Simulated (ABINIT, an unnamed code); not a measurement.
# CsH (Fm-3m): third-order response

Wanted: vibrational spectra of CsH (Fm-3m) from linear and non-linear response.

Program: ABINIT 10.8.3. Level of theory: DFT LDA, scalar-relativistic, plane waves, PseudoDojo norm-conserving pseudopotentials. Results are calculated unless marked as measured.

The database entry behind the starting cell differs from later determinations by our own check (0.1 to 0.3 % short, probably kX units), so it need not match the best structure at ambient conditions.

### Step 1. The starting structure

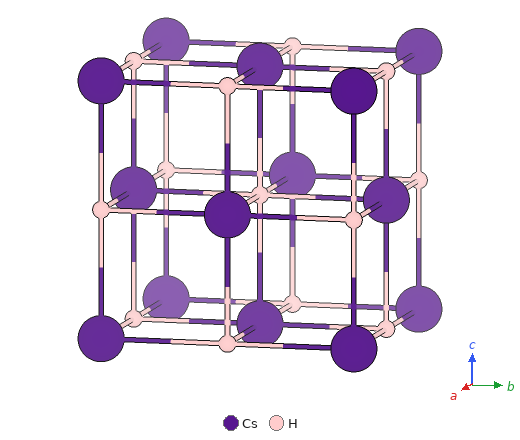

The cell as given, slightly off an axis (caesium purple, hydrogen pink). This picture shows the conventional cell, with its axes. Some periodic images of atoms are drawn too.

As a file:

```cif
data_structure
_symmetry_space_group_name_H-M 'Fm-3m'
_symmetry_Int_Tables_number 225
_cell_length_a 6.1001
_cell_length_b 6.1001
_cell_length_c 6.1001
_cell_angle_alpha 90.000
_cell_angle_beta 90.000
_cell_angle_gamma 90.000
_cell_volume 226.99
loop_
_atom_site_label
_atom_site_type_symbol
_atom_site_symmetry_multiplicity
_atom_site_Wyckoff_symbol
_atom_site_fract_x
_atom_site_fract_y
_atom_site_fract_z
_atom_site_occupancy
Cs1 Cs 4 a 0.00000 0.00000 0.00000 1
H1 H 4 b 0.00000 0.50000 0.00000 1
```

### Step 2. Relaxing the cell and atoms

Frequencies change by per cents with a per cent of volume, so the structure is first brought to rest at this level of theory.

The starting cell comes from a relaxation made beforehand in the unnamed code (LDA, PseudoDojo NC).

Contents of relax.abi:

```
# relaxation
ionmov 2
optcell 2
ecutsm 0.5
dilatmx 1.08
ntime 40
tolmxf 1.0d-05
tolvrs 1.0d-14
prtwf 0
prtden 0
chksymtnons 0

# basis, mesh and filling
ecut 31.0
ngkpt 6 6 6
nshiftk 1
shiftk 0.0 0.0 0.0
istwfk *1
occopt 1
nband 5
nstep 100
diemac 9.0
prtebands 0
prtgsr 0

# cell and atoms
acell 8.151201906 8.151201906 8.151201906
rprim 
    -0.7071067812 0.0 0.7071067812
    0.0 0.7071067812 0.7071067812
    -0.7071067812 0.7071067812 0.0
ntypat 2
znucl 55 1
natom 2
typat 1 2
xred 
    0.0 0.0 0.0
    0.5 0.5 0.5
pp_dirpath "./pseudo"
pseudos "Cs.upf, H.upf"
```

Started as:

```bash
$ OMP_NUM_THREADS=1 mpirun -n 2 abinit relax.abi > relax.log
```

Numbers of over 12 decimals in the logs are rounded to 6 here.

relax.abo, the main output file:

```text
[banners, grids, parts of the stress and lines that vanish by symmetry left out]
- input  file    -> relax.abi
- output file    -> relax.abo
- root for input  files -> relaxi
[...]
Symmetries : space group Fm -3 m (#225); Bravais cF (face-center cubic)
[...]
mpw =        3996          nfft =      110592          nkpt =          16
[...]
== DATASET  1 ==================================================================
[...]
cutoff_energies: {ecut:  31.0, pawecutdg:  -1.0, }
[...]
ETOT  1  -23.991222054484    -2.399E+01 3.428E-02 2.064E+02
 ETOT  2  -24.028188999738    -3.697E-02 1.309E-05 1.451E+00
 ETOT  3  -24.028245225818    -5.623E-05 1.689E-06 8.454E-02
 ETOT  4  -24.028248971861    -3.746E-06 2.231E-07 2.675E-04
 ETOT  5  -24.028249039518    -6.766E-08 1.074E-08 1.056E-04
[...]
At SCF step   13       vres2   =  9.52E-16 < tolvrs=  1.00E-14 =>converged.
[...]
sigma(1 1)=  1.05718988E-06  sigma(3 2)=  0.00000000E+00
  sigma(2 2)=  1.05718988E-06  sigma(3 1)=  0.00000000E+00
  sigma(3 3)=  1.05718988E-06  sigma(2 1)=  0.00000000E+00
[...]
convergence: {deltae:  6.324E-13, res2:  9.520E-16, residm:  1.154E-17, diffor: null, }
etotal    :  -2.40282491E+01
[...]
ETOT  1  -24.028249086287    -2.403E+01 1.979E-09 6.055E-05
[...]
At SCF step    7       vres2   =  3.19E-15 < tolvrs=  1.00E-14 =>converged.
[...]
sigma(1 1)=  1.01820283E-06  sigma(3 2)=  0.00000000E+00
  sigma(2 2)=  1.01820283E-06  sigma(3 1)=  0.00000000E+00
  sigma(3 3)=  1.01820283E-06  sigma(2 1)=  0.00000000E+00
[...]
convergence: {deltae:  7.638E-13, res2:  3.185E-15, residm:  1.646E-17, diffor: null, }
etotal    :  -2.40282491E+01
[...]
ETOT  1  -24.028247316508    -2.403E+01 1.517E-02 4.090E-02
[...]
ETOT  9  -24.028249573647     2.807E-13 4.776E-15 1.309E-13
 ETOT 10  -24.028249573648    -2.345E-13 2.583E-14 5.212E-16
 At SCF step   10       vres2   =  5.21E-16 < tolvrs=  1.00E-14 =>converged.
[...]
sigma(1 1)=  4.60624170E-09  sigma(3 2)=  0.00000000E+00
  sigma(2 2)=  4.60624170E-09  sigma(3 1)=  0.00000000E+00
  sigma(3 3)=  4.60624170E-09  sigma(2 1)=  0.00000000E+00
[...]
convergence: {deltae: -2.345E-13, res2:  5.212E-16, residm:  2.583E-14, diffor: null, }
etotal    :  -2.40282496E+01
[...]
At Broyd/MD step   3, gradients are converged :
[...]
sigma(1 1)=  4.60624170E-09  sigma(3 2)=  0.00000000E+00
  sigma(2 2)=  4.60624170E-09  sigma(3 1)=  0.00000000E+00
  sigma(3 3)=  4.60624170E-09  sigma(2 1)=  0.00000000E+00
[...]
- sigma(1 1)=  1.35520310E-04  sigma(3 2)=  0.00000000E+00
- sigma(2 2)=  1.35520310E-04  sigma(3 1)=  0.00000000E+00
- sigma(3 3)=  1.35520310E-04  sigma(2 1)=  0.00000000E+00
[...]
fcart     -0.0000000000E+00 -0.0000000000E+00 -0.0000000000E+00
           strten      4.6062417023E-09  4.6062417025E-09  4.6062417017E-09
================================================================================

[key lines of the parts left out:]
pressure_GPa:  -1.3552E-04
Total energy (etotal) [Ha]= -2.40282495736476E+01
```

Elapsed: 31 s, on 2 MPI ranks of Arm Neoverse N1, shared host.

Little changed from the start: no atom moved by 0.005 Å and no cell edge by 0.1 %.

This step gave:

| Item | Value |
| --- | --- |
| volume per atom | 28.30 Å³ |
| pressure | -1.36e-4 GPa |

The volume changes by -0.3 % from the cell with which this run began.

### Step 3. Self-consistent run for the response

The response is built on these wavefunctions, so the potential is converged far more tightly than an energy would need. The mesh is shifted off Γ, since shifted meshes converge sums over the zone faster.

Contents of gs.abi:

```
# ground state
tolvrs 1.0d-16
prtden 1
prtwf 1

# basis, mesh and filling
ecut 31.0
ngkpt 4 4 4
nshiftk 4
shiftk 
    0.5 0.5 0.5
    0.5 0.0 0.0
    0.0 0.5 0.0
    0.0 0.0 0.5
istwfk *1
occopt 1
nband 5
nstep 100
diemac 9.0
prtebands 0
prtgsr 0

# cell and atoms
acell 8.144209113 8.144209113 8.144209113
rprim 
    -0.7071067812 0.0 0.7071067812
    0.0 0.7071067812 0.7071067812
    -0.7071067812 0.7071067812 0.0
ntypat 2
znucl 55 1
natom 2
typat 1 2
xred 
    0.0 0.0 0.0
    0.5 0.5 0.5
pp_dirpath "./pseudo"
pseudos "Cs.upf, H.upf"
```

Started as:

```bash
$ OMP_NUM_THREADS=1 mpirun -n 2 abinit gs.abi > gs.log
```

gs.abo, the main output file:

```text
[banners, grids, parts of the stress and lines that vanish by symmetry left out]
- input  file    -> gs.abi
- output file    -> gs.abo
- root for input  files -> gsi
[...]
Symmetries : space group Fm -3 m (#225); Bravais cF (face-center cubic)
[...]
mpw =        3165          nfft =       91125          nkpt =          10
[...]
== DATASET  1 ==================================================================
[...]
cutoff_energies: {ecut:  31.0, pawecutdg:  -1.0, }
[...]
ETOT  1  -24.003240389927    -2.400E+01 1.161E-02 2.294E+02
 ETOT  2  -24.027634938617    -2.439E-02 1.352E-05 3.388E+00
 ETOT  3  -24.028272185142    -6.372E-04 1.425E-05 2.365E-01
 ETOT  4  -24.028289199766    -1.701E-05 8.677E-07 3.727E-04
 ETOT  5  -24.028289260102    -6.034E-08 2.230E-08 6.430E-05
[...]
ETOT 14  -24.028289267239     3.268E-13 2.705E-19 8.706E-16
 ETOT 15  -24.028289267240    -1.517E-12 2.158E-20 7.847E-17
 At SCF step   15       vres2   =  7.85E-17 < tolvrs=  1.00E-16 =>converged.
[...]
sigma(1 1)=  1.50864818E-06  sigma(3 2)=  0.00000000E+00
  sigma(2 2)=  1.50864818E-06  sigma(3 1)=  0.00000000E+00
  sigma(3 3)=  1.50864818E-06  sigma(2 1)=  0.00000000E+00
[...]
convergence: {deltae: -1.517E-12, res2:  7.847E-17, residm:  2.158E-20, diffor: null, }
etotal    :  -2.40282893E+01
[...]
sigma(1 1)=  1.50864818E-06  sigma(3 2)=  0.00000000E+00
  sigma(2 2)=  1.50864818E-06  sigma(3 1)=  0.00000000E+00
  sigma(3 3)=  1.50864818E-06  sigma(2 1)=  0.00000000E+00
[...]
- sigma(1 1)=  4.43859620E-02  sigma(3 2)=  0.00000000E+00
- sigma(2 2)=  4.43859620E-02  sigma(3 1)=  0.00000000E+00
- sigma(3 3)=  4.43859620E-02  sigma(2 1)=  0.00000000E+00
[...]
fcart     -0.0000000000E+00 -0.0000000000E+00 -0.0000000000E+00
           strten      1.5086481846E-06  1.5086481846E-06  1.5086481846E-06
================================================================================

[key lines of the parts left out:]
pressure_GPa:  -4.4386E-02
```

The job ended after 12 s (2 MPI ranks).

Numbers from this step:

* pressure: -0.04439 GPa

The cell stands at -0.044 GPa, close enough for phonons.

### Step 4. The gap at rest

Empty bands on the ground state's density check that the gap assumed so far is there in this cell.

Contents of gap.abi:

```
# empty bands on the ground state's density
iscf -2
getden_filepath "gso_DEN"
tolwfr 1.0d-12
nbdbuf 2
prtwf 0

# basis, mesh and filling
ecut 31.0
ngkpt 6 6 6
nshiftk 1
shiftk 0.0 0.0 0.0
istwfk *1
occopt 1
nband 9
nstep 100
diemac 9.0
prtebands 0
prtgsr 0

# cell and atoms
acell 8.144209113 8.144209113 8.144209113
rprim 
    -0.7071067812 0.0 0.7071067812
    0.0 0.7071067812 0.7071067812
    -0.7071067812 0.7071067812 0.0
ntypat 2
znucl 55 1
natom 2
typat 1 2
xred 
    0.0 0.0 0.0
    0.5 0.5 0.5
pp_dirpath "./pseudo"
pseudos "Cs.upf, H.upf"
```

Started as:

```bash
$ OMP_NUM_THREADS=1 mpirun -n 2 abinit gap.abi > gap.log
```

gap.abo, the main output file:

```text
[banners, grids, parts of the stress and lines that vanish by symmetry left out]
- input  file    -> gap.abi
- output file    -> gap.abo
- root for input  files -> gapi
[...]
Symmetries : space group Fm -3 m (#225); Bravais cF (face-center cubic)
[...]
mpw =        3173          nfft =       91125          nkpt =          16
[...]
== DATASET  1 ==================================================================
[...]
cutoff_energies: {ecut:  31.0, pawecutdg:  -1.0, }
[...]
-outvars: echo values of variables after computation
            acell      8.1442091130E+00  8.1442091130E+00  8.1442091130E+00 Bohr
================================================================================
```

Run time: 16 s. Hardware: 2 MPI ranks; 32 s of CPU time.

This step gave:

* gap on the k-mesh: 1.753 eV

In this cell the gap on the mesh is 1.8 eV, direct, so fixed occupations hold.

### Step 5. Linear response at Γ

The derivative of the wavefunctions by k comes first, since the response to a field is built on it; then the field and the displacements that symmetry doesn't supply are solved at q = 0. By the 2n+1 theorem the first-order wavefunctions also give third derivatives: Raman tensors and the non-linear susceptibility.

It reads the wavefunctions written in step 3.

Contents of dfpt_gamma.abi:

```
ndtset 3

# common to the responses
getwfk_filepath "gso_WFK"
kptopt 2
nqpt 1
qpt 0.0 0.0 0.0
asr 0
chneut 0

# d/dk
rfelfd1 2
rfdir1 1 1 1
iscf1 -3
tolwfr1 1.0d-20

# displacements, field
rfphon2 1
rfatpol2 1 2
rfdir2 1 1 1
rfelfd2 3
getddk2 1
tolvrs2 1.0d-10
prepanl2 1
prtden2 1

# third order
optdriver3 5
getden_filepath3 "gso_DEN"
get1den3 2
get1wf3 2
getddk3 1
d3e_pert1_elfd3 1
d3e_pert1_phon3 1
d3e_pert1_atpol3 1 2
d3e_pert1_dir3 1 1 1
d3e_pert2_elfd3 1
d3e_pert2_dir3 1 1 1
d3e_pert3_elfd3 1
d3e_pert3_dir3 1 1 1
usepead3 1
tolvrs3 1.0d-10

# basis, mesh and filling
ecut 31.0
ngkpt 4 4 4
nshiftk 4
shiftk 
    0.5 0.5 0.5
    0.5 0.0 0.0
    0.0 0.5 0.0
    0.0 0.0 0.5
istwfk *1
occopt 1
nband 5
nstep 100
diemac 9.0
prtebands 0
prtgsr 0

# cell and atoms
acell 8.144209113 8.144209113 8.144209113
rprim 
    -0.7071067812 0.0 0.7071067812
    0.0 0.7071067812 0.7071067812
    -0.7071067812 0.7071067812 0.0
ntypat 2
znucl 55 1
natom 2
typat 1 2
xred 
    0.0 0.0 0.0
    0.5 0.5 0.5
pp_dirpath "./pseudo"
pseudos "Cs.upf, H.upf"
```

Started as:

```bash
$ OMP_NUM_THREADS=1 mpirun -n 2 abinit dfpt_gamma.abi > dfpt_gamma.log
```

dfpt_gamma.abo, the main output file:

```text
[banners, grids, parts of the stress and lines that vanish by symmetry left out]
- input  file    -> dfpt_gamma.abi
- output file    -> dfpt_gamma.abo
- root for input  files -> dfpt_gammai
[...]
DATASET    1 : space group Fm -3 m (#225); Bravais cF (face-center cubic)
[...]
nfft =       91125          nkpt =         128
[...]
DATASET    2 : space group Fm -3 m (#225); Bravais cF (face-center cubic)
[...]
nfft =       91125          nkpt =         128
[...]
DATASET    3 : space group Fm -3 m (#225); Bravais cF (face-center cubic)
[...]
mpw =        3165          nfft =       91125          nkpt =         128
[...]
== DATASET  1 ==================================================================
[...]
cutoff_energies: {ecut:  31.0, pawecutdg:  -1.0, }
[...]
-  1.00000   1.00000  180309                  znucl, zion, pspdat
[...]
Perturbation : derivative vs k along direction   1
[...]
-ETOT  1  -10.127883197370     -1.013E+01 2.351E-02 0.000E+00
 ETOT  2  -10.133596722756     -5.714E-03 6.594E-04 0.000E+00
 ETOT  3  -10.133752546776     -1.558E-04 3.887E-05 0.000E+00
 ETOT  4  -10.133759639257     -7.092E-06 2.200E-06 0.000E+00
 ETOT  5  -10.133760044955     -4.057E-07 1.750E-07 0.000E+00
[...]
At SCF step   17   max residual=  9.86E-21 < tolwfr=  1.00E-20 =>converged.
[...]
Perturbation : derivative vs k along direction   2
[...]
-ETOT  1  -10.127883197227     -1.013E+01 2.351E-02 0.000E+00
[...]
At SCF step   17   max residual=  9.86E-21 < tolwfr=  1.00E-20 =>converged.
[...]
Perturbation : derivative vs k along direction   3
[...]
-ETOT  1  -10.127883197085     -1.013E+01 2.351E-02 0.000E+00
[...]
At SCF step   17   max residual=  9.86E-21 < tolwfr=  1.00E-20 =>converged.
[...]
1        1       1.9282960111   -0.0000000000
     1        2      -0.9641480055    0.0000000000
     1        3      -0.9641480055    0.0000000000
     2        1      -0.9641480055    0.0000000000
     2        2       1.9282960110    0.0000000000
     2        3       0.9641480055    0.0000000000
     3        1      -0.9641480055    0.0000000000
     3        2       0.9641480055    0.0000000000
     3        3       1.9282960111    0.0000000000
[...]
== DATASET  2 ==================================================================
[...]
cutoff_energies: {ecut:  31.0, pawecutdg:  -1.0, }
[...]
Perturbation : displacement of atom   1   along direction   1
[...]
-ETOT  1  0.865674     -6.194E+02 3.071E+00 5.514E+01
[...]
At SCF step   10       vres2   =  2.93E-12 < tolvrs=  1.00E-10 =>converged.
[...]
Perturbation : displacement of atom   2   along direction   1
[...]
-ETOT  1  0.776145     -6.261E+01 1.191E-01 1.332E+03
[...]
At SCF step   10       vres2   =  4.08E-11 < tolvrs=  1.00E-10 =>converged.
[...]
Perturbation : homogeneous electric field along direction   1
[...]
-ETOT  1  -62.504005452453     -6.250E+01 1.326E+00 1.991E+04
[...]
At SCF step   11       vres2   =  4.56E-11 < tolvrs=  1.00E-10 =>converged.
[...]
Perturbation : homogeneous electric field along direction   2
[...]
-ETOT  1  -62.504005451331     -6.250E+01 1.326E+00 1.991E+04
[...]
At SCF step   11       vres2   =  4.56E-11 < tolvrs=  1.00E-10 =>converged.
[...]
Perturbation : homogeneous electric field along direction   3
[...]
-ETOT  1  -62.504005450210     -6.250E+01 1.326E+00 1.991E+04
[...]
ETOT 10  -67.606791976561     -1.873E-10 1.658E-11 1.594E-09
 ETOT 11  -67.606791976571     -9.891E-12 1.228E-12 4.556E-11
 At SCF step   11       vres2   =  4.56E-11 < tolvrs=  1.00E-10 =>converged.
[...]
Dielectric tensor, in cartesian coordinates,
[...]
1    4   1    4         3.4912383341        -0.0000000000
   1    4   2    4        -0.0000000000        -0.0000000000
   1    4   3    4        -0.0000000000        -0.0000000000
   2    4   1    4        -0.0000000000        -0.0000000000
   2    4   2    4         3.4912383341        -0.0000000000
   2    4   3    4        -0.0000000000        -0.0000000000
   3    4   1    4        -0.0000000000        -0.0000000000
   3    4   2    4         0.0000000000        -0.0000000000
   3    4   3    4         3.4912383341        -0.0000000000
  Effective charges, in cartesian coordinates,
[...]
1    1   1    4         1.1482670345         0.0000000000
   2    1   1    4         0.0000000000         0.0000000000
   3    1   1    4        -0.0000000000         0.0000000000
   1    2   1    4        -1.1271601225         0.0000000000
   2    2   1    4        -0.0000000000         0.0000000000
[...]
Effective charges, in cartesian coordinates,
[...]
2    4   1    2        -0.0000000000         0.0000000000
   3    4   1    2        -0.0000000000         0.0000000000
   1    4   2    2        -0.0000000000         0.0000000000
   2    4   2    2        -1.1271601353         0.0000000000
   3    4   2    2        -0.0000000000         0.0000000000
   1    4   3    2         0.0000000000         0.0000000000
   2    4   3    2        -0.0000000000         0.0000000000
   3    4   3    2        -1.1271601353         0.0000000000
  Phonon wavevector (reduced coordinates) :  0.00000  0.00000  0.00000
 Phonon energies in Hartree :
[...]
Phonon frequencies in cm-1    :
-  7.953595E-02  7.953650E-02  7.953816E-02  4.541228E+02  4.541228E+02
-  4.541228E+02
  Phonon at Gamma, with non-analyticity in the
[...]
Phonon energies in Hartree :
[...]
Phonon frequencies in cm-1    :
-  7.953595E-02  7.953650E-02  5.772649E-01  4.541228E+02  4.541228E+02
-  7.228853E+02
  Phonon at Gamma, with non-analyticity in the
[...]
Phonon energies in Hartree :
[...]
Phonon frequencies in cm-1    :
-  7.953595E-02  7.953816E-02  5.772647E-01  4.541228E+02  4.541228E+02
-  7.228853E+02
  Phonon at Gamma, with non-analyticity in the
[...]
Phonon energies in Hartree :
[...]
Phonon frequencies in cm-1    :
-  7.953650E-02  7.953816E-02  5.772646E-01  4.541228E+02  4.541228E+02
-  7.228853E+02
[...]
== DATASET  3 ==================================================================
[...]
cutoff_energies: {ecut:  31.0, pawecutdg:  -1.0, }
[...]
1          1       -0.000000000       -0.000000000       -0.000000000
[...]
1          2       -0.000000000       -0.000000000       -0.000000000
[...]
1          3       -0.000000000       -0.000000000       -0.000000000
[...]
2          1       -0.000000000       -0.000000000       -0.000000000
[...]
2          2       -0.000000000       -0.000000000       -0.000000000
[...]
2          3       -0.000000000       -0.000000000       -0.000000000
[...]
strten2     0.0000000000E+00  0.0000000000E+00  0.0000000000E+00
           strten3     0.0000000000E+00  0.0000000000E+00  0.0000000000E+00
================================================================================
```

Elapsed: 12 min, on 2 MPI ranks.

Numbers from this step:

- miss of the charge sum rule: 0.02111 e
- largest acoustic frequency at the zone centre before the sum rule: 0.08 cm⁻¹
- highest optical zone-centre mode (no LO-TO term): 454.1 cm⁻¹
- lowest optical zone-centre mode: 454.1 cm⁻¹
- mean high-frequency dielectric constant: 3.491
- largest Born charge in size (third of the trace): 1.148 e

Born charge (rows field, columns displacement), before the sum rule (e), principal values of the symmetric part by kind of site:

```
atom  atoms with these values    low  middle   high   mean
 Cs1                        1   1.15    1.15   1.15   1.15
  H2                        1  -1.13   -1.13  -1.13  -1.13
```

In full for H2:

```
-1.13  0.00  0.00
 0.00 -1.13  0.00
 0.00  0.00 -1.13
```

High-frequency dielectric tensor:

```
3.49 0.00 0.00
0.00 3.49 0.00
0.00 0.00 3.49
```

The acoustic modes at Γ come out as far as 0.1 cm⁻¹ from zero, where they should vanish, a small numerical error; the Born charges miss their sum rule by 0.021 e, which is fair.

[end of part 1 of 2]

[Host names and launcher messages were left out of these logs when they were recorded.]

[Logs are printed without paths, hosts, clocks, repeated set-up lines and the standing remarks that a program may print on its own settings, such as how far it seeks lower states.]

[Hosts, paths, dates, database ids (printed as entryN), source tags and the programs' standing remarks are cut or masked in the printed files.]
